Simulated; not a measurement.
# GaSe2: one candidate of a structure search

Where does this trial cell of GaSe2 go when cell and atoms are let free?

Computed with an electronic-structure code (DFT PBE, scalar-relativistic, plane waves, PAW, unless a step's input says otherwise).

### 1 The starting structure

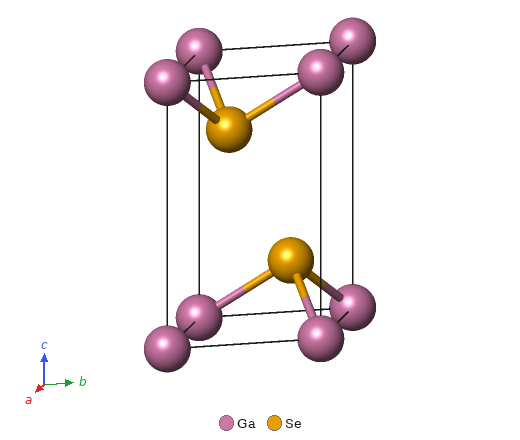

The starting structure, seen slightly off an axis (gallium pink, selenium amber). Atoms on the faces are drawn again on the opposite ones.

Coordinates:

```cif
data_structure
_symmetry_space_group_name_H-M 'P-3m1'
_symmetry_Int_Tables_number 164
_cell_length_a 3.7053
_cell_length_b 3.7053
_cell_length_c 6.2145
_cell_angle_alpha 90.000
_cell_angle_beta 90.000
_cell_angle_gamma 120.000
_cell_volume 73.89
loop_
_atom_site_label
_atom_site_type_symbol
_atom_site_symmetry_multiplicity
_atom_site_Wyckoff_symbol
_atom_site_fract_x
_atom_site_fract_y
_atom_site_fract_z
_atom_site_occupancy
Ga1 Ga 1 a 0.00000 0.00000 0.00000 1
Se1 Se 2 d 0.33333 0.66667 0.22860 1
```

Recipe of the guess: species swapped into a database cell of VBr2 (P-3m1, No. 164), with Ga on the V sites and Se on the Br sites. The dimensions are guesses.

### 2 Probe: one point on a coarse mesh

input.yaml

```yaml
crystal:
  lattice:
    - [3.70532261, 0.0, 0.0]
    - [-1.8526613, 3.20890351, 0.0]
    - [0.0, 0.0, 6.21454573]
  atoms:
    - { symbol: Ga, position: [0.0, 0.0, 0.0] }
    - { symbol: Se, position: [0.33333333, 0.66666667, 0.22859643] }
    - { symbol: Se, position: [0.66666667, 0.33333333, 0.77140357] }
basis:
  ecutwfc: 420
kpoints:
  mp_grid: { grid: [6, 6, 4] }
hamiltonian:
  xc: pbe
scf:
  occupations: { method: gaussian, width: 0.1 }
  lower_state_search: "off"
output:
  forces: true
  stress: true
  eigenvalues: true
```

On the command line:

```
$ dft run input.yaml --threads 1 --pin off --max-ram 2560MiB --backend cpu --events-out ev --progress --plain --runs-dir out
```

The program printed, shortened:

```text
[...]
SCF converged after 7 iterations
Free energy (F): -14721.644221 eV
[...]
E sigma→0 (E₀):  -14721.634453 eV
Entropy (-TS):   -0.019535 eV (-6.512 meV/atom)
Fermi energy:    6.619198 eV
[...]
--- Forces (eV/Å), atoms counted from 1 ---
  atom   1  Ga    -0.00000000     0.00000000     0.00000000
  atom   2  Se    -0.00000000    -0.00000000     0.73215431
  atom   3  Se     0.00000000     0.00000000    -0.73215431
[...]
--- Stress (GPa, compression-positive) ---
       -0.193827      -0.000000      -0.000000
       -0.000000      -0.193827       0.000000
       -0.000000       0.000000       3.290056
  P = ⅓ Tr σ = 0.9675 GPa (9.675 kbar)
--- Band table (eV; the first three rows and the last of 24) ---
  k-point 0: bands = ["-40.3914", "-40.3914", "-40.3913", "-40.3913", "-40.3407", "-40.3407", "-40.3399", "-40.3399", "-40.3219", "-40.3217", "-7.7738", "-7.7738", "-7.7469", "-7.6967", "-7.6967", "-7.1785", "-5.5065", "1.4913", "6.4908", "6.4908", "6.5867", "6.5867", "6.9768", "8.8499", [...]
[...]
```

Run time: 10 s. Hardware: 1 thread of Intel Xeon at 2.50GHz (Skylake/Cascade Lake), shared host; peak memory 0.38 GiB.

The probe gives pressure 1.0 GPa, largest force 0.73 eV/Å, gap on this mesh none (metal). A cheap, loose relaxation comes first.

### 3 Coarse relaxation

Edit input.yaml of step 2 so:

```diff
@@ -22 +22,6 @@
   eigenvalues: true
+relax:
+  adjacent_minimum: "off"
+  f_tol: 0.04
+  max_steps: 70
+  cell: { stress_tol: 0.4 }
```

On the command line:

```
$ dft run input.yaml --threads 1 --pin off --max-ram 2560MiB --backend cpu --events-out ev --progress --plain --runs-dir out
```

The program printed:

```text
Warning: RAYON_NUM_THREADS=1 ignored (pool sized by the plan → 1); use --threads N
Engine: dft, x86_64-unknown-linux-gnu
Pseudopotentials: kind: paw
Pseudopotential: Ga, paw, valence charge 13, recommended cutoff 420 eV (normal), Ga.paw
Pseudopotential: Se, paw, valence charge 16, recommended cutoff 420 eV (normal), Se.paw
Functional definition: PBE
  parameter kappa = 0.804
  parameter beta = 0.06672455060314922
  exchange = pbe_x(kappa = kappa, mu = beta*pi^2/3)
  correlation = pbe_c(beta = beta)
Crystal: 3 atoms, lattice volume = 73.891 Å³
Basis set: ecut = 420 eV, 1449 PW (Γ), exchange–correlation on 50×50×90 points (8 copies of the dense FFT grid, shifted against one another)
Bands: 27, of which v1, the nominal top of the filled ones, is band 23 counted from 1 (22 counted from 0)
Symmetry: 12 space group operations
Space group: P-3m1 (ITA 164), of the structure as read, at distance tolerance 4.2e-5 Å
k-points: 24 of 144
Non-local potential: Ga, projectors of the file, l = 0: 2, l = 1: 2, l = 2: 3, l = 3: 1
Non-local potential: Se, projectors of the file, l = 0: 2, l = 1: 2, l = 2: 3, l = 3: 1
PAW form: soft (Blöchl's): semilocal exchange-correlation on the pseudo side does not see the compensation charge
PAW one-centre angular grid: Ga, 590 points (default); XC on 64 Gauss nodes
PAW one-centre angular grid: Se, 590 points (default); XC on 64 Gauss nodes
Initial density: superposition of atomic densities (neutral atoms: chi_scale 0, normalization atom), corrected by the library's trained network
Initial wavefunctions: pseudopotential atomic-orbital guess
Functional: x = pbe(κ = 0.804, μ = 0.2195149727645171), c = pbe(β = 0.06672455060314922)
SCF iter   1: F=—  HF=-14721.648351 eV  |F-HF|=—  |Δ(HF+E_count)|=         —  Δρ=3.83e-3  dr2=1.20e-2  ethr=1.77e-3  ⟨swp⟩=5.3  Hψ=2599  notcnv=0
preconditioner: auto → LDOS  [metal: Δε(μ)=0.037 eV  Ē_g=13.638 eV  σ=0.100 eV  W_gap=0.21  n_scr=22 (ndim 8)  ℏωp=21.6 eV  f_vac=0.120  D(μ)=3.45/eV (n_scr^D=34)  β→1.0]
SCF iter   2: F=—  HF=-14721.644869 eV  |F-HF|=—  |Δ(HF+E_count)|=   3.48e-3  Δρ=2.21e-3  dr2=2.74e-3  ethr=2.66e-5  ⟨swp⟩=2.4  Hψ=1226  notcnv=0
SCF iter   3: F=—  HF=-14721.644272 eV  |F-HF|=—  |Δ(HF+E_count)|=   5.97e-4  Δρ=3.73e-4  dr2=1.41e-4  ethr=6.09e-6  ⟨swp⟩=2.0  Hψ=949  notcnv=0
SCF iter   4: F=—  HF=-14721.644238 eV  |F-HF|=—  |Δ(HF+E_count)|=   3.36e-5  Δρ=2.19e-4  dr2=3.74e-5  ethr=3.12e-7  ⟨swp⟩=2.0  Hψ=951  notcnv=0
SCF iter   5: F=—  HF=-14721.644220 eV  |F-HF|=—  |Δ(HF+E_count)|=   1.77e-5  Δρ=5.90e-5  dr2=3.34e-6  ethr=8.31e-8  ⟨swp⟩=2.0  Hψ=949  notcnv=0
SCF iter   6: F=—  HF=-14721.644221 eV  |F-HF|=—  |Δ(HF+E_count)|=   4.93e-7  Δρ=1.88e-5  dr2=2.36e-7  ethr=7.43e-9  ⟨swp⟩=2.3  Hψ=882  notcnv=0
SCF iter   7: F=-14721.644221 eV  HF=-14721.644221 eV  |F-HF|=2.86e-10  |Δ(HF+E_count)|=   1.57e-7  Δρ=4.17e-6  dr2=1.45e-8  ethr=2.22e-10  ⟨swp⟩=5.0  Hψ=2540  notcnv=0
SCF 1 converged in 7 iterations: F = -14721.644221 eV  dr2 = 1.45e-8
relax step   1: F+E_penalty+E_count = -14721.64422090 eV  Δ(F+E_penalty+E_count) = +0.000e0 eV  max|allowed force component| = 7.322e-1 eV/Å  Δτ_max = 0.0000 Å  P = +0.967 GPa  Ω = 73.891 Å³  (7 SCF iters, dr2 threshold 1.00e-7 eV, accepted)
Crystal: 3 atoms, lattice volume = 69.157 Å³
Basis set: ecut = 420 eV, 1299 PW (Γ), exchange–correlation on 50×50×90 points (8 copies of the dense FFT grid, shifted against one another)
Initial density: handed on by an earlier stage of this run
Initial wavefunctions: those handed on with the density
iter 1 solved again at ethr=4.46e-4 eV; its pass at ethr=3.10e-3 eV (dr2=2.01e-1 eV) is discarded
SCF iter   1: F=—  HF=-14721.804454 eV  |F-HF|=—  |Δ(HF+E_count)|=         —  Δρ=1.20e-2  dr2=2.03e-1  ethr=4.46e-4  ⟨swp⟩=1.0  Hψ=3324  notcnv=0
preconditioner: auto → LDOS  [metal: Δε(μ)=0.069 eV  Ē_g=13.598 eV  σ=0.100 eV  W_gap=0.37  n_scr=22 (ndim 8)  ℏωp=22.3 eV  f_vac=0.030  D(μ)=2.16/eV (n_scr^D=22)  β→1.0]
SCF iter   2: F=—  HF=-14721.790283 eV  |F-HF|=—  |Δ(HF+E_count)|=   1.42e-2  Δρ=9.49e-3  dr2=1.67e-1  ethr=4.46e-4  ⟨swp⟩=3.0  Hψ=1305  notcnv=0
SCF iter   3: F=—  HF=-14721.752644 eV  |F-HF|=—  |Δ(HF+E_count)|=   3.76e-2  Δρ=1.01e-3  dr2=7.27e-4  ethr=3.71e-4  ⟨swp⟩=2.1  Hψ=939  notcnv=0
SCF iter   4: F=—  HF=-14721.752929 eV  |F-HF|=—  |Δ(HF+E_count)|=   2.85e-4  Δρ=4.50e-4  dr2=8.08e-5  ethr=1.62e-6  ⟨swp⟩=2.0  Hψ=1181  notcnv=0
SCF iter   5: F=—  HF=-14721.752853 eV  |F-HF|=—  |Δ(HF+E_count)|=   7.62e-5  Δρ=1.53e-4  dr2=1.14e-5  ethr=1.79e-7  ⟨swp⟩=2.0  Hψ=1182  notcnv=0
SCF iter   6: F=—  HF=-14721.752850 eV  |F-HF|=—  |Δ(HF+E_count)|=   2.76e-6  Δρ=3.37e-5  dr2=4.69e-7  ethr=2.53e-8  ⟨swp⟩=2.0  Hψ=940  notcnv=0
SCF iter   7: F=-14721.752851 eV  HF=-14721.752851 eV  |F-HF|=1.01e-7  |Δ(HF+E_count)|=   6.10e-7  Δρ=1.18e-5  dr2=5.27e-8  ethr=6.67e-10  ⟨swp⟩=5.5  Hψ=2872  notcnv=0
SCF 2 converged in 7 iterations: F = -14721.752851 eV  dr2 = 5.27e-8
relax step   2: F+E_penalty+E_count = -14721.75285078 eV  Δ(F+E_penalty+E_count) = -1.086e-1 eV  max|allowed force component| = 4.440e-1 eV/Å  Δτ_max = 0.1963 Å  P = -1.694 GPa  Ω = 69.157 Å³  energy of the carried Pulay correction = +7.840e-4 eV  (7 SCF iters, dr2 threshold 3.00e-7 eV, accepted)
Crystal: 3 atoms, lattice volume = 70.074 Å³
Basis set: ecut = 420 eV, 1305 PW (Γ), exchange–correlation on 50×50×90 points (8 copies of the dense FFT grid, shifted against one another)
iter 1 solved again at ethr=4.79e-5 eV; its pass at ethr=3.10e-3 eV (dr2=2.15e-2 eV) is discarded
SCF iter   1: F=—  HF=-14721.782817 eV  |F-HF|=—  |Δ(HF+E_count)|=         —  Δρ=4.34e-3  dr2=1.92e-2  ethr=4.79e-5  ⟨swp⟩=2.0  Hψ=2994  notcnv=0
preconditioner: auto → LDOS  [metal: Δε(μ)=0.071 eV  Ē_g=13.562 eV  σ=0.100 eV  W_gap=0.39  n_scr=22 (ndim 8)  ℏωp=22.2 eV  f_vac=0.057  D(μ)=2.45/eV (n_scr^D=22)  β→1.0]
SCF iter   2: F=—  HF=-14721.780035 eV  |F-HF|=—  |Δ(HF+E_count)|=   2.78e-3  Δρ=2.96e-3  dr2=1.19e-2  ethr=4.27e-5  ⟨swp⟩=2.0  Hψ=1200  notcnv=0
SCF iter   3: F=—  HF=-14721.777262 eV  |F-HF|=—  |Δ(HF+E_count)|=   2.77e-3  Δρ=3.40e-4  dr2=7.98e-5  ethr=2.65e-5  ⟨swp⟩=2.0  Hψ=877  notcnv=0
SCF iter   4: F=—  HF=-14721.777286 eV  |F-HF|=—  |Δ(HF+E_count)|=   2.42e-5  Δρ=1.52e-4  dr2=1.03e-5  ethr=1.77e-7  ⟨swp⟩=2.1  Hψ=973  notcnv=0
SCF iter   5: F=—  HF=-14721.777283 eV  |F-HF|=—  |Δ(HF+E_count)|=   3.25e-6  Δρ=6.35e-5  dr2=2.12e-6  ethr=2.29e-8  ⟨swp⟩=2.7  Hψ=1222  notcnv=0
SCF iter   6: F=-14721.777282 eV  HF=-14721.777282 eV  |F-HF|=1.25e-8  |Δ(HF+E_count)|=   9.28e-7  Δρ=1.46e-5  dr2=1.05e-7  ethr=6.67e-10  ⟨swp⟩=3.4  Hψ=2725  notcnv=0
SCF 3 converged in 6 iterations: F = -14721.777282 eV  dr2 = 1.05e-7
relax step   3: F+E_penalty+E_count = -14721.77728163 eV  Δ(F+E_penalty+E_count) = -2.443e-2 eV  max|allowed force component| = 2.447e-2 eV/Å  Δτ_max = 0.0631 Å  P = -0.569 GPa  Ω = 70.074 Å³  energy of the carried Pulay correction = +6.281e-4 eV  (6 SCF iters, dr2 threshold 3.00e-7 eV, accepted)
[... 11 lines left out ...]
relax step   4: F+E_penalty+E_count = -14721.79831310 eV  Δ(F+E_penalty+E_count) = -2.103e-2 eV  max|allowed force component| = 6.235e-2 eV/Å  Δτ_max = 0.0291 Å  P = +0.264 GPa  Ω = 70.161 Å³  energy of the carried Pulay correction = +6.134e-4 eV  (6 SCF iters, dr2 threshold 3.00e-7 eV, accepted)
[... 11 lines left out ...]
relax step   5: F+E_penalty+E_count = -14721.82512170 eV  Δ(F+E_penalty+E_count) = -2.681e-2 eV  max|allowed force component| = 9.530e-2 eV/Å  Δτ_max = 0.0428 Å  P = +0.610 GPa  Ω = 71.424 Å³  energy of the carried Pulay correction = +4.021e-4 eV  (6 SCF iters, dr2 threshold 3.00e-7 eV, accepted)
[... 11 lines left out ...]
relax step   6: F+E_penalty+E_count = -14721.84073584 eV  Δ(F+E_penalty+E_count) = -1.561e-2 eV  max|allowed force component| = 4.379e-2 eV/Å  Δτ_max = 0.0406 Å  P = +0.294 GPa  Ω = 73.566 Å³  energy of the carried Pulay correction = +5.215e-5 eV  (6 SCF iters, dr2 threshold 3.00e-7 eV, accepted)
[... 11 lines left out ...]
relax step   7: F+E_penalty+E_count = -14721.84348500 eV  Δ(F+E_penalty+E_count) = -2.749e-3 eV  max|allowed force component| = 4.773e-3 eV/Å  Δτ_max = 0.0277 Å  P = +0.243 GPa  Ω = 74.947 Å³  energy of the carried Pulay correction = -1.681e-4 eV  (6 SCF iters, dr2 threshold 1.20e-7 eV, accepted)
Basis set: ecut = 420 eV, 1493 PW (Γ), exchange–correlation on 48×48×96 points (8 copies of the dense FFT grid, shifted against one another)
Initial wavefunctions: pseudopotential atomic-orbital guess (no wavefunctions were taken with the density)
iter 1 solved again at ethr=1.44e-7 eV; its pass at ethr=3.10e-3 eV (dr2=6.47e-5 eV) is discarded
SCF iter   1: F=—  HF=-14721.829846 eV  |F-HF|=—  |Δ(HF+E_count)|=         —  Δρ=1.32e-3  dr2=3.64e-5  ethr=1.44e-7  ⟨swp⟩=2.7  Hψ=3941  notcnv=0
preconditioner: auto → LDOS  [metal: Δε(μ)=0.045 eV  Ē_g=13.639 eV  σ=0.100 eV  W_gap=0.25  n_scr=22 (ndim 8)  ℏωp=21.4 eV  f_vac=0.167  D(μ)=0.90/eV (n_scr^D=2)  β→1.0]
SCF iter   2: F=—  HF=-14721.845446 eV  |F-HF|=—  |Δ(HF+E_count)|=   1.56e-2  Δρ=1.17e-4  dr2=3.65e-5  ethr=8.09e-8  ⟨swp⟩=2.6  Hψ=1185  notcnv=0
SCF iter   3: F=—  HF=-14721.845369 eV  |F-HF|=—  |Δ(HF+E_count)|=   7.70e-5  Δρ=9.66e-5  dr2=9.46e-6  ethr=8.09e-8  ⟨swp⟩=2.0  Hψ=941  notcnv=0
SCF iter   4: F=—  HF=-14721.845430 eV  |F-HF|=—  |Δ(HF+E_count)|=   6.05e-5  Δρ=2.72e-5  dr2=1.65e-7  ethr=2.10e-8  ⟨swp⟩=2.0  Hψ=744  notcnv=0
SCF iter   5: F=—  HF=-14721.845437 eV  |F-HF|=—  |Δ(HF+E_count)|=   7.56e-6  Δρ=5.05e-6  dr2=2.86e-8  ethr=3.66e-10  ⟨swp⟩=2.0  Hψ=1179  notcnv=0
SCF iter   6: F=-14721.845437 eV  HF=-14721.845437 eV  |F-HF|=6.09e-9  |Δ(HF+E_count)|=   1.12e-7  Δρ=1.38e-6  dr2=1.11e-9  ethr=4.27e-12  ⟨swp⟩=3.5  Hψ=2799  notcnv=0
SCF 8 converged in 6 iterations: F = -14721.845437 eV  dr2 = 1.11e-9
relax step   8: F+E_penalty+E_count = -14721.84543745 eV  Δ(F+E_penalty+E_count) = -1.952e-3 eV  max|allowed force component| = 3.948e-3 eV/Å  Δτ_max = 0.0000 Å  P = +0.300 GPa  Ω = 74.947 Å³  stress off target by 3.87e-1 GPa  SCF on the basis re-selected at this cell (its energy is not comparable with the rows above)  (6 SCF iters)
basis re-selected at this cell: Δ(F+E_penalty+E_count) = -1.952e-3 eV, ΔP = +0.057 GPa vs the last step (what re-selecting the basis moved, of the pressure what is left beyond the Pulay correction that the steps carried, after the strain that the cell walked since its last selection, with what the two solves' SCF thresholds leave and, on support functions, any second-order correction that the steps lacked; it is no measure of the basis error at this ecutwfc). The dense FFT grid was sized anew with the basis: this SCF ran on 24×24×48 points, the steps before it on 25×25×45, so part of this shift can come from that change (see relax.cell in the input reference). This SCF's stress stands 3.87e-1 GPa from its target on what of the cell is left free (relax.cell.stress_tol is 4.00e-1 GPa) and its largest allowed force component is 3.95e-3 eV/Å (relax.f_tol is 4.00e-2 eV/Å): within both
SCF converged after 6 iterations
Free energy (F): -14721.845437 eV
Harris-Foulkes:  -14721.845437 eV  (|F-HF|=6.09e-9)
Internal energy: -14721.840952 eV  (E = F + TS)
E sigma→0 (E₀):  -14721.843195 eV
Entropy (-TS):   -0.004486 eV (-1.495 meV/atom)
Fermi energy:    6.480363 eV
--- Per-component energies (eV) ---
  E_band       = -870.538484
  E_kinetic    = 350.688430
  E_local      = -7922.977927  (includes V_loc(G=0)·N_el)
  E_nonlocal   = -763.405394
  E_hartree    = 3848.635835
  E_xc         = -275.748537
  E_vxc        = -252.146771  (∫ρ·V_xc dr)
  E_paw        = -5815.119229  (= ΣΔE_a)
  E_vpaw       = 20.033261  (= ΣTr[D̂ρ^β])
  E_aug_tail   = -0.001349  (compensation charges beyond the density's cutoff)
  E_ewald      = -4143.912782
  E_smearing   = -0.004486  (= −TS)
  E_closure    = -0.000000  (closes the sum)
  Σ components = -14721.845437   (vs F -14721.845437, Δ=0.00e0)
--- Forces (eV/Å), atoms counted from 1 ---
  atom   1  Ga     0.00000000     0.00000000     0.00000000
  atom   2  Se     0.00000000    -0.00000000     0.00394753
  atom   3  Se    -0.00000000     0.00000000    -0.00394753
  max |Σ_I F_I| component: 4.63e-18 eV/Å
--- Stress (GPa, compression-positive) ---
        0.257197      -0.000000       0.000000
       -0.000000       0.257197       0.000000
        0.000000       0.000000       0.386905
  P = ⅓ Tr σ = 0.3004 GPa (3.004 kbar)
--- Band table (eV; the first three rows and the last of 24) ---
  k-point 0: bands = ["-40.6330", "-40.6330", "-40.6330", "-40.6330", "-40.5564", "-40.5564", "-40.5561", "-40.5561", "-40.5297", "-40.5294", "-7.9021", "-7.9021", "-7.8571", "-7.8316", "-7.8316", "-7.4495", "-6.2100", "0.7816", "5.5580", "7.0415", "7.0415", "7.1898", "7.1898", "9.1322", "11.6574", "12.9179", "12.9179"]
  k-point 1: bands = ["-40.6330", "-40.6330", "-40.6330", "-40.6330", "-40.5564", "-40.5564", "-40.5561", "-40.5561", "-40.5297", "-40.5295", "-7.9021", "-7.9021", "-7.8570", "-7.8316", "-7.8316", "-7.4248", "-6.2560", "0.9804", "4.9691", "7.0283", "7.0283", "7.2065", "7.2065", "9.8075", "11.6287", "12.8879", "12.8879"]
  k-point 2: bands = ["-40.6330", "-40.6330", "-40.6330", "-40.6330", "-40.5564", "-40.5564", "-40.5561", "-40.5561", "-40.5297", "-40.5295", "-7.9021", "-7.9021", "-7.8569", "-7.8316", "-7.8316", "-7.3984", "-6.3034", "1.2154", "4.4406", "7.0172", "7.0172", "7.2211", "7.2211", "10.4407", "11.5636", "12.8586", "12.8586"]
  k-point 23: bands = ["-40.6320", "-40.6320", "-40.6319", "-40.6319", "-40.5569", "-40.5567", "-40.5567", "-40.5565", "-40.5285", "-40.5285", "-8.0312", "-8.0312", "-7.8352", "-7.8352", "-7.8097", "-5.0374", "-5.0374", "0.3559", "2.7730", "2.7730", "3.0204", "5.7173", "5.7173", "9.0050", "11.7567", "11.7567", "13.2699"]
--- Relaxed structure (7 steps of the walk, 7 accepted, 1 SCFs on fresh bases) ---
  F+E_penalty+E_count = -14721.84543745 eV   max|allowed force component| = 3.948e-3 eV/Å   (the final SCF, on the basis selected at the relaxed cell)
  cell:  # Å, volume = 74.9474 Å³
    - [3.5058938600498206, -2.7313799808955525e-9, 1.0853346973963328e-17]
    - [-1.7529469276594658, 3.03619314714072, 1.085334697396333e-17]
    - [1.8203171026657264e-17, 3.152881702030905e-17, 7.040905245562639]
  atoms:
    - { symbol: Ga, position: [1.0979293457511787e-33, -1.387923616020706e-34, 5.2105988581888505e-18] }
    - { symbol: Se, position: [0.33333333333333337, 0.6666666666666667, 0.22746497929127918] }
    - { symbol: Se, position: [0.6666666666666666, 0.3333333333333333, 0.772535020708721] }
```

Wall time 87 s (1 thread of Intel Xeon at 2.50GHz (Skylake/Cascade Lake), shared host); peak memory 0.4 GiB.

Step by step:

```csv
step,energy from step 1 (eV/cell),largest force component (eV/Å),pressure (GPa),volume (Å³)
1,0.0000,0.7322,0.97,73.89
2,-0.1086,0.4440,-1.69,69.16
3,-0.1331,0.0245,-0.57,70.07
4,-0.1541,0.0624,0.26,70.16
5,-0.1809,0.0953,0.61,71.42
6,-0.1965,0.0438,0.29,73.57
7,-0.1993,0.0048,0.24,74.95
8,-0.2012,0.0039,0.30,74.95
```

Step 1 is the start. Step 8 repeats the geometry before it on a plane-wave basis chosen anew for that cell, so its energy need not be comparable with the rows above.

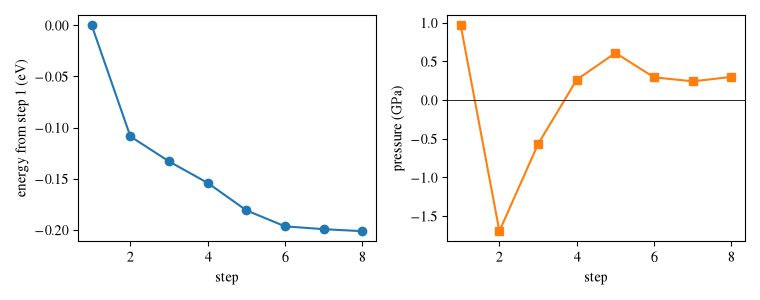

Energy and pressure along the relaxation.

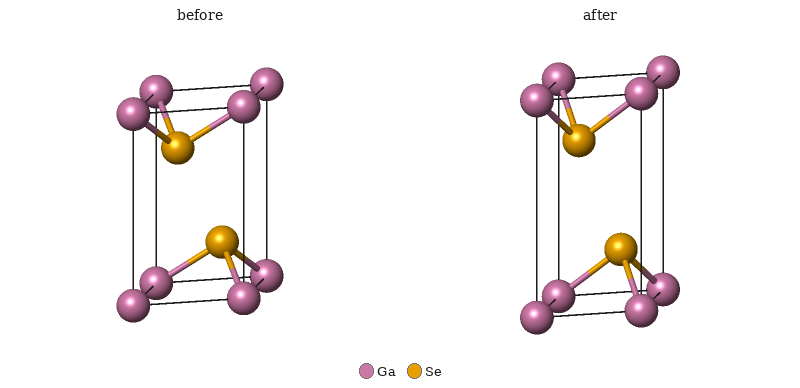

The structure before (left) and after (right) the relaxation, drawn at the same scale.

|  | before | after | change |
| --- | --- | --- | --- |
| a (Å) | 3.705 | 3.506 | -5.4 % |
| b (Å) | 3.705 | 3.506 | -5.4 % |
| c (Å) | 6.215 | 7.041 | +13.3 % |
| volume (Å³/atom) | 24.63 | 24.98 | +1.4 % |
| shortest distance (Å) | 2.568 | 2.581 | +0.5 % |
| space group (0.01 Å) | P-3m1 | P-3m1 | same |

The run keeps the 12 symmetry operations of the start, so it could not have lowered the symmetry.

(Part 1 of 2 ends here.)
